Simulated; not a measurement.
# Magnetic order in a calculation of GdCoC

GdCoC, tetragonal, space group P4₂/mmc (No. 131). Collinear spins, LDA+U. Red arrows stand for moments up, blue ones for moments down; the arrows' direction in space is only a way to draw them. Other atoms are drawn small. Thin lines mark a cell that repeats in the calculation.

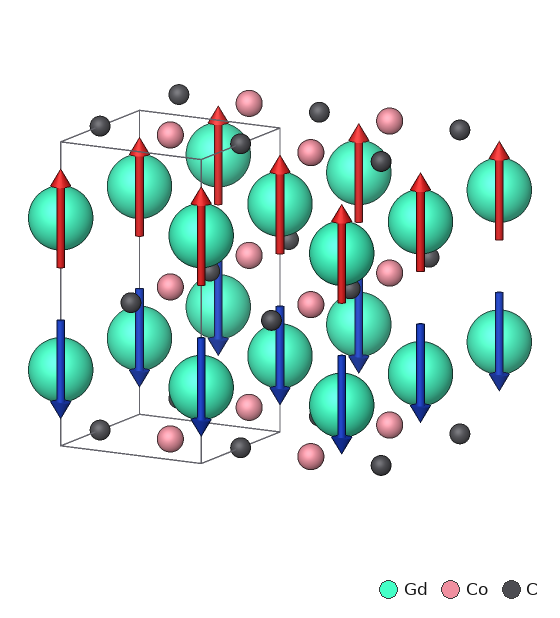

The Gd atoms carry 6.93 μB each, as the program attributes them to the atoms. Counted once each, as many moments point up as down, so the order is antiferromagnetic; the picture shows some atoms more than once. Seen from any one Gd atom, both Gd at 3.53 Å are antiparallel; all four Gd at 3.64 Å are parallel; all eight Gd at 5.07 Å are antiparallel. One run doesn't tell whether another order has a lower energy.

Run time: 2.8 min on 4 threads of Arm Neoverse V1, shared host (SCF, LDA+U, spin-polarised, GdCoC, 6 atoms, k-mesh 10×10×6, cutoff 420 eV).
